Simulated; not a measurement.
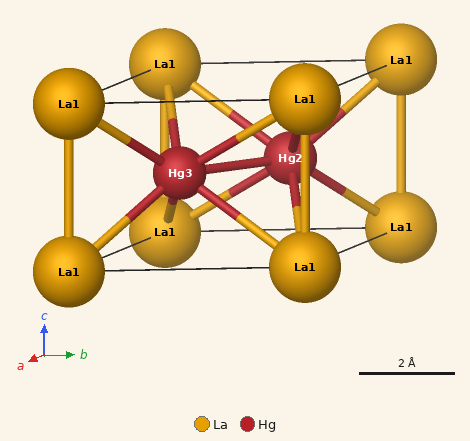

*The structure as given in the input (ball-and-stick view of the cell of the calculation, seen slightly off an axis; atoms are numbered from 1 in the order of the input).*

Single-point calculation of LaHg2

- system: LaHg2 (3 atoms in the cell)
- method: DFT r2SCAN, scalar-relativistic, plane waves, PAW, no spin polarisation

The structure derives from an entry of the Crystallography Open Database. It belongs to a series of runs on one base structure; here: states of the whole zone by energy, transport at constant relaxation time. Figures and captions count atoms from 1; the log counts them from 0 in places.

Input
```yaml
crystal:
  lattice:
    - [5.0000710709, 0.0, 0.0]
    - [-2.5000355354, 4.3301885681, 0.0]
    - [0.0, 0.0, 3.5917324809]
  atoms:
    - { symbol: La, position: [0.0, 0.0, 0.0] }
    - { symbol: Hg, position: [0.3333333333, 0.6666666667, 0.5004949674] }
    - { symbol: Hg, position: [0.6666666667, 0.3333333333, 0.4995050326] }
basis:
  ecutwfc: 500
  ecutrho_ratio: 4
kpoints:
  mp_grid: { grid: [8, 8, 10] }
hamiltonian:
  xc: r2scan
scf:
  occupations: { method: gaussian, width: 0.05 }
output:
  forces: true
  stress: true
  eigenvalues: true
  states_by_energy: { minimum_broadening: 0.05 }
```

Run as:
```bash
dft run input.yaml --threads 4 --pin off --max-ram 9216MiB --backend cpu --events-out ev --progress --plain --runs-dir out
```

Output
```
Engine: dft, x86_64-unknown-linux-gnu
Pseudopotentials: kind: paw
Pseudopotential: La, paw, valence charge 11, recommended cutoff 500 eV (meta_gga), La.paw
Pseudopotential: Hg, paw, valence charge 20, recommended cutoff 500 eV (meta_gga), Hg.paw
Functional definition: r2SCAN
  parameter k0 = 0.174
  parameter k1 = 0.065
  parameter a1 = 4.9479
  exchange = r2scan_x(k0 = k0, k1 = k1, a1 = a1)
  correlation = r2scan_c
Crystal: 3 atoms, lattice volume = 77.765 Å³
Basis set: ecut = 500 eV, 1975 PW (Γ), exchange–correlation on 160×160×108 points (64 copies of the dense FFT grid, shifted against one another)
Bands: 31, of which v1, the nominal top of the filled ones, is band 26 counted from 1 (25 counted from 0)
Symmetry: 12 space group operations
Space group: P-3m1 (ITA 164), of the structure as read, at distance tolerance 4.3e-5 Å
k-points: 80 of 640
Non-local potential: La, projectors of the file, l = 0: 3, l = 1: 2, l = 2: 2, l = 3: 3
Non-local potential: Hg, projectors of the file, l = 0: 3, l = 1: 2, l = 2: 2, l = 3: 1
PAW form: soft (Blöchl's): semilocal exchange-correlation on the pseudo side does not see the compensation charge
PAW frozen core: La, regenerated for the run's functional (the file was generated under x = pbe(κ = 0.804, μ = 0.2195149727645171), c = pbe(β = 0.06672455060314922))
PAW frozen core: Hg, regenerated for the run's functional (the file was generated under x = pbe(κ = 0.804, μ = 0.2195149727645171), c = pbe(β = 0.06672455060314922))
PAW one-centre angular grid: La, 974 points (default); XC on 160 Gauss nodes
PAW one-centre angular grid: Hg, 590 points (default); XC on 160 Gauss nodes
Initial density: superposition of atomic densities (neutral atoms: chi_scale 0, normalization atom), corrected by the library's trained network
Initial wavefunctions: pseudopotential atomic-orbital guess
Functional: x = r2scan, c = r2scan; τ floored in thin density (d = 2e-4 eV/Å³)
SCF iter   1: F=—  HF=-33922.037301 eV  |F-HF|=—  |Δ(HF+E_count)|=         —  Δρ=1.03e-2  dr2=2.17e-1  dr2_τ=1.48e-2  ethr=1.77e-3  ⟨swp⟩=5.2  Hψ=8536  notcnv=0
preconditioner: auto → Kerker (q_TF=auto, 2.543 Å⁻¹)  [metal: Δε(μ)=0.020 eV  Ē_g=10.582 eV  σ=0.050 eV  W_gap=0.22  n_scr=26 (ndim 8)  ℏωp=24.2 eV  f_vac=0.000  D(μ)=2.41/eV (n_scr^D=20)]
SCF iter   2: F=—  HF=-33922.075422 eV  |F-HF|=—  |Δ(HF+E_count)|=   3.81e-2  Δρ=5.93e-3  dr2=8.98e-2  dr2_τ=1.26e-3  ethr=4.25e-4  ⟨swp⟩=3.3  Hψ=4397  notcnv=0  defer=81
SCF iter   3: F=—  HF=-33922.059644 eV  |F-HF|=—  |Δ(HF+E_count)|=   1.58e-2  Δρ=1.25e-3  dr2=1.11e-3  dr2_τ=3.31e-4  ethr=1.76e-4  ⟨swp⟩=4.5  Hψ=4669  notcnv=0  defer=81
SCF iter   4: F=—  HF=-33922.060320 eV  |F-HF|=—  |Δ(HF+E_count)|=   6.76e-4  Δρ=6.02e-4  dr2=8.71e-4  dr2_τ=8.91e-6  ethr=2.17e-6  ⟨swp⟩=2.0  Hψ=4679  notcnv=0  defer=82
SCF iter   5: F=—  HF=-33922.060251 eV  |F-HF|=—  |Δ(HF+E_count)|=   6.88e-5  Δρ=1.72e-4  dr2=2.40e-5  dr2_τ=1.67e-6  ethr=1.71e-6  ⟨swp⟩=2.0  Hψ=3617  notcnv=0  defer=82
SCF iter   6: F=—  HF=-33922.060281 eV  |F-HF|=—  |Δ(HF+E_count)|=   2.93e-5  Δρ=7.79e-5  dr2=1.14e-5  dr2_τ=2.83e-7  ethr=4.70e-8  ⟨swp⟩=2.0  Hψ=3826  notcnv=0  defer=82
SCF iter   7: F=—  HF=-33922.060281 eV  |F-HF|=—  |Δ(HF+E_count)|=   1.21e-7  Δρ=3.20e-5  dr2=1.68e-6  dr2_τ=1.49e-8  ethr=2.23e-8  ⟨swp⟩=2.0  Hψ=2627  notcnv=0  defer=82
SCF iter   8: F=—  HF=-33922.060281 eV  |F-HF|=—  |Δ(HF+E_count)|=   2.85e-7  Δρ=8.94e-6  dr2=1.26e-7  dr2_τ=1.02e-9  ethr=3.29e-9  ⟨swp⟩=2.1  Hψ=3653  notcnv=0  defer=82
SCF iter   9: F=-33922.060281 eV  HF=-33922.060281 eV  |F-HF|=9.39e-10  |Δ(HF+E_count)|=   2.33e-8  Δρ=9.87e-7  dr2=7.22e-10  dr2_τ=7.16e-11  ethr=1.96e-10  ⟨swp⟩=8.8  Hψ=11104  notcnv=0
SCF 1 converged in 9 iterations: F = -33922.060281 eV  dr2 = 7.22e-10
  greatest PAW one-centre occupation: 1.001 electrons in one spin orbital (limit 2), on the Hg atom at site 2 (counted from 0), in its partial waves of l = 0
NSCF: frozen V_eff on 8 k-points
SCF converged after 9 iterations
Free energy (F): -33922.060281 eV
Harris-Foulkes:  -33922.060281 eV  (|F-HF|=9.39e-10)
Internal energy: -33922.055837 eV  (E = F + TS)
E sigma→0 (E₀):  -33922.058059 eV
Entropy (-TS):   -0.004444 eV (-1.481 meV/atom)
Fermi energy:    14.874439 eV
--- Per-component energies (eV) ---
  E_band       = -855.163716
  E_kinetic    = 1400.539020
  E_local      = -6036.947485  (includes V_loc(G=0)·N_el)
  E_nonlocal   = 236.793472
  E_hartree    = 2609.605622
  E_xc         = -551.203569
  E_vxc        = -744.315328  (∫ρ·V_xc dr)
  E_paw        = -25377.384776  (= ΣΔE_a)
  E_vpaw       = -979.295349  (= ΣTr[D̂ρ^β])
  E_aug_tail   = 0.000744  (compensation charges beyond the density's cutoff)
  E_vtau       = 48.849843  (kinetic-family band-sum trace: ∫τ·v_τ [+ j·A + Jᵃ·Aᵃ] dr)
  E_ewald      = -6203.229521
  E_core_change = -0.229343  (= ΣΔE_core)
  E_smearing   = -0.004444  (= −TS)
  E_closure    = 0.000000  (closes the sum)
  Σ components = -33922.060281   (vs F -33922.060281, Δ=0.00e0)
--- Forces (eV/Å), atoms counted from 1 ---
  atom   1  La    -0.00000000    -0.00000000     0.00000000
  atom   2  Hg    -0.00000000    -0.00000000    -0.00286363
  atom   3  Hg     0.00000000     0.00000000     0.00286363
  max |Σ_I F_I| component: 7.40e-17 eV/Å
--- Stress (GPa, compression-positive) ---
        1.313185       0.000000      -0.000000
        0.000000       1.313185      -0.000000
       -0.000000      -0.000000       1.290978
  P = ⅓ Tr σ = 1.3058 GPa (13.058 kbar)
--- Band table (eV; the first three rows and the last of 80) ---
  k-point 0: bands = ["-103.0704", "-103.0661", "-50.8957", "-50.8957", "-50.8542", "-50.8438", "-50.8373", "-50.8373", "-19.5242", "-2.8231", "-2.8231", "-2.3309", "5.8821", "6.6645", "6.8190", "6.8190", "6.9498", "6.9498", "7.2090", "7.2183", "7.2183", "7.6169", "7.6169", "13.7287", "13.7287", "14.2671", "14.6478", "16.5299", "16.5299", "16.7528", "16.8530"]
  k-point 1: bands = ["-103.0704", "-103.0661", "-50.8957", "-50.8957", "-50.8546", "-50.8442", "-50.8372", "-50.8372", "-19.5136", "-2.8088", "-2.8088", "-2.4518", "5.9520", "6.8096", "6.8099", "6.8099", "6.9156", "6.9156", "7.1888", "7.1888", "7.2831", "7.6142", "7.6142", "13.8914", "13.8914", "14.3478", "14.8960", "16.5019", "16.5019", "16.6454", "16.8557"]
  k-point 2: bands = ["-103.0704", "-103.0660", "-50.8956", "-50.8956", "-50.8557", "-50.8452", "-50.8372", "-50.8372", "-19.4857", "-2.7711", "-2.7711", "-2.7529", "6.1004", "6.7439", "6.7439", "6.8734", "6.8734", "7.1145", "7.1145", "7.2617", "7.4823", "7.6032", "7.6032", "14.3455", "14.3455", "14.6014", "15.2802", "16.2180", "16.3727", "16.3727", "16.8629"]
  k-point 79: bands = ["-103.0685", "-103.0679", "-50.9006", "-50.8713", "-50.8613", "-50.8539", "-50.8524", "-50.8318", "-19.4085", "-3.4073", "-2.7295", "-2.7168", "6.1732", "6.4214", "6.4680", "6.4719", "6.9946", "7.1328", "7.6109", "7.7721", "7.7813", "8.2557", "9.9495", "10.4786", "14.2207", "14.3340", "14.9195", "16.5537", "16.6361", "16.6897", "16.7683"]
```

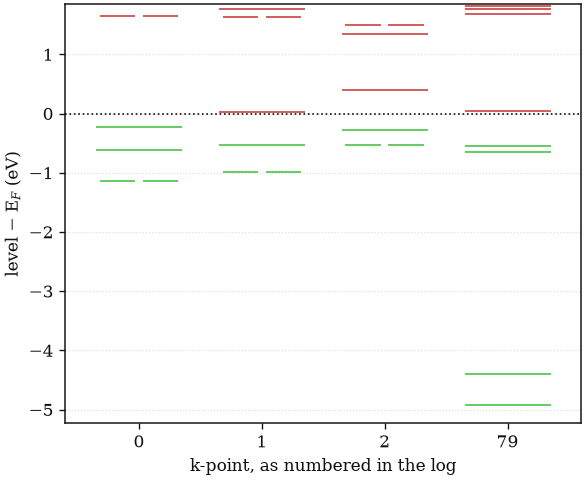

*Kohn–Sham levels near the Fermi level (dotted) at the few k-points that the log prints; levels within 0.02 eV of each other stand side by side.*

The system is metallic on the full mesh.

Key numbers

| quantity | value |
| --- | --- |
| outcome | converged |
| space group (tolerance 0.01 Å) | P6/mmm (191) |
| electrons treated | 51 |
| free energy | −33922.0603 eV |
| Fermi energy | 14.874 eV |
| gap on the k-point mesh | none (metallic) |
| pressure | 1.31 GPa |
| largest force (length of the vector) | 0.003 eV/Å |
| hardware | 4 threads of Intel Xeon @ 2.90GHz (Ice Lake), 16 GiB of memory available, shared host |
| wall time | 4.7 min (CPU time 17 min) |
| peak memory | 1.4 GiB |

Notes

Spin–orbit coupling is left out, which matters for Hg.
